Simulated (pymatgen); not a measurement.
# What a change of the lattice constants does to the lines of Cu₅As₂

Cu₅As₂ in the orthorhombic space group Ibam; a = 5.977 Å, b = 11.577 Å and c = 5.491 Å. Kinematic patterns for X-rays of 0.8207 Å, computed for this cell and for copies with all axes scaled by −1.0 % and +1.0 %.

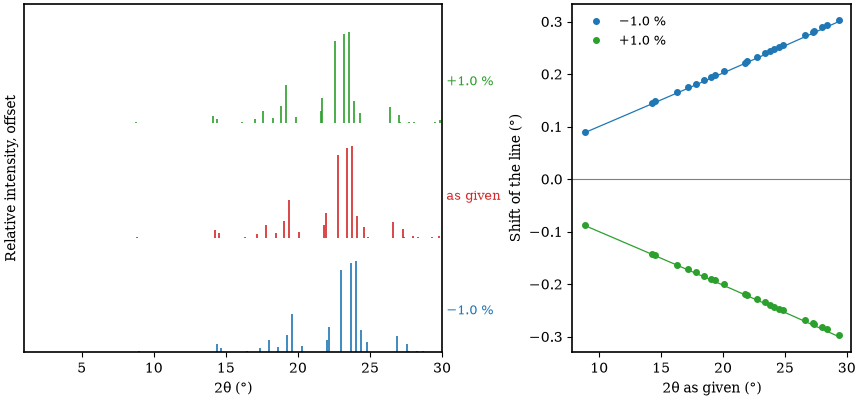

When every axis shrinks by 1.0 %, (110) at 8.86° moves by 0.09° and (260) at 29.33° by 0.30°. Differentiating Bragg's law gives Δ(2θ) = −2 tan θ · Δd/d (the curves on the right), so the same strain shifts lines at high angles most. That's why lattice constants are best taken from them.

Wall times of the underlying runs (pymatgen, X-ray powder pattern, Cu5As2): 3 runs, 1.4 to 1.9 s each, on 1 thread of Arm Neoverse V1, shared host.
